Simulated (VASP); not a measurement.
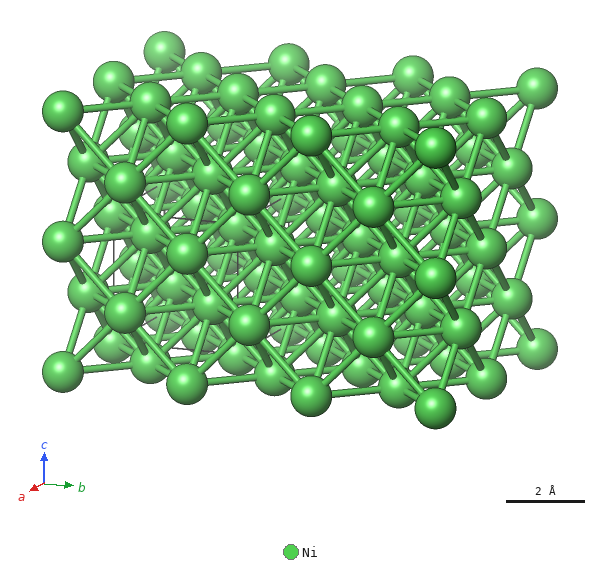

Figure 1. The input geometry (ball-and-stick view of the cell 4 times as large as that of the calculation, set on its symmetry axes, repeated 2 × 3 × 2, seen slightly off an axis). Near neighbours in the crystal (not all of them lie inside the picture): Ni has 12 Ni at 2.46 Å.

**Run report: Ni, single-point calculation**

System: Ni (Fm-3m, 1 atom in the cell).
Method: Kohn-Sham DFT of a periodic cell, TPSSh with D4, VASP PAW PBE potentials, recommended, spin-polarised (VASP 6.6.1).

The structure derives from a Materials Project entry.

## INCAR
```
AEXX = 0.100000
ENCUT = 520.000000
SIGMA = 0.050000
VDW_S6 = 1.000000
VDW_S8 = 1.858977
VDW_A1 = 0.442870
VDW_A2 = 4.602305
HFRCUT = -1.000000
EDIFF = 1.00e-06
ALGO = Normal
METAGGA = TPSS
PREC = Accurate
PRECFOCK = Normal
ISIF = 2
ISMEAR = 0
ISPIN = 2
LMAXMIX = 4
LORBIT = 11
NBANDS = 15
NELM = 120
IVDW = 13
LASPH = .TRUE.
LCHARG = .TRUE.
LELF = .TRUE.
LHFCALC = .TRUE.
LVHAR = .TRUE.
LWAVE = .FALSE.
LMIXTAU = .TRUE.
LREAL = .FALSE.
MAGMOM = 1*1.0000
```

## KPOINTS
```
KPOINTS created by Atomic Simulation Environment
0
Gamma
7 7 7
0 0 0
```

## POSCAR
```
Ni
 1.0000000000000000
     2.4572992100000000    0.0000000000000000    0.0000000000000000
     1.2286496050000002    2.1280835405594321    0.0000000000000000
     1.2286496050000002    0.7093611801864774    2.0063764032814020
 Ni 
   1
Cartesian
  0.0000000000000000  0.0000000000000000  0.0000000000000000
```

Hardware: 1 thread of Intel Xeon (Emerald Rapids), 360 GiB of memory available, shared host.

Run as:
```bash
python run.py
```

## OSZICAR
```
N       E                     dE             d eps       ncg     rms          rms(c)
DAV:   1    -0.122413568790E+03   -0.12241E+03   -0.43804E+03  1280   0.886E+02
DAV:   2    -0.161557935613E+03   -0.39144E+02   -0.35656E+02  1305   0.165E+02
DAV:   3    -0.163124400617E+03   -0.15665E+01   -0.15369E+01  1480   0.318E+01
DAV:   4    -0.163133862021E+03   -0.94614E-02   -0.94605E-02  1480   0.239E+00
DAV:   5    -0.822808858381E+01    0.15491E+03   -0.10367E+01  1200   0.358E+01    0.966E+00
DAV:   6    -0.130872827231E+02   -0.48592E+01   -0.62373E+00  1200   0.234E+01    0.432E+00
DAV:   7    -0.130756761395E+02    0.11607E-01   -0.81700E-01  1571   0.902E+00    0.244E+00
DAV:   8    -0.130717649425E+02    0.39112E-02   -0.57217E-02  1375   0.324E+00    0.146E+00
DAV:   9    -0.130716352945E+02    0.12965E-03   -0.16922E-03  1482   0.368E-01    0.852E-01
DAV:  10    -0.130712968656E+02    0.33843E-03   -0.70704E-04  1637   0.228E-01    0.507E-01
DAV:  11    -0.130711432351E+02    0.15363E-03   -0.13211E-04  1609   0.107E-01    0.293E-01
DAV:  12    -0.130710994278E+02    0.43807E-04   -0.42260E-05  1714   0.635E-02    0.177E-01
DAV:  13    -0.130710861421E+02    0.13286E-04   -0.15914E-05  1681   0.283E-02    0.104E-01
DAV:  14    -0.130710821102E+02    0.40319E-05   -0.51695E-06  1664   0.220E-02    0.628E-02
DAV:  15    -0.130710829840E+02   -0.87377E-06   -0.20252E-06  1327   0.105E-02
   1 F= -.13675060E+02 E0= -.13674574E+02  d E =-.971683E-03  mag=     0.9261
```

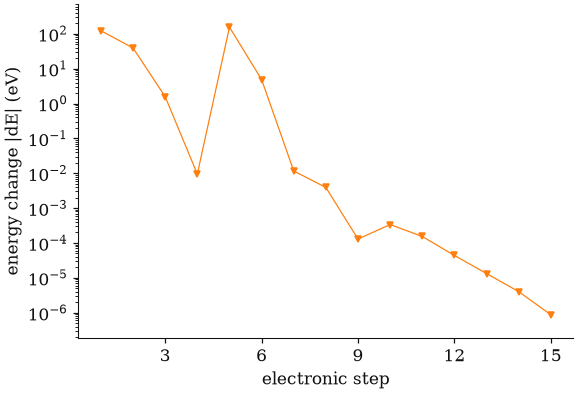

Figure 2. Convergence of the self-consistent field: energy change |dE| against the electronic step. It takes 15 electronic steps. The density is held fixed in the first few steps, and dE rises again when its update begins.

## Results in brief

```json
{"quantity": "outcome", "value": "converged"}
{"quantity": "space group (tolerance 0.01 Å)", "value": "Fm-3m (225)"}
{"quantity": "electrons treated", "value": "10"}
{"quantity": "free energy", "value": "−13.6751 eV"}
{"quantity": "dispersion energy", "value": "−0.6040 eV"}
{"quantity": "Fermi energy", "value": "9.974 eV"}
{"quantity": "gap on the k-point mesh", "value": "none (metallic)"}
{"quantity": "net moment of the cell", "value": "0.93 μB"}
{"quantity": "pressure", "value": "−7.11 GPa"}
{"quantity": "largest force (length of the vector)", "value": "under 0.001 eV/Å"}
{"quantity": "wall time", "value": "15 min"}
{"quantity": "peak memory", "value": "0.14 GiB"}
```

## Notes

The cell is under a tension of 7.1 GPa at this level, so it is not at its equilibrium volume.
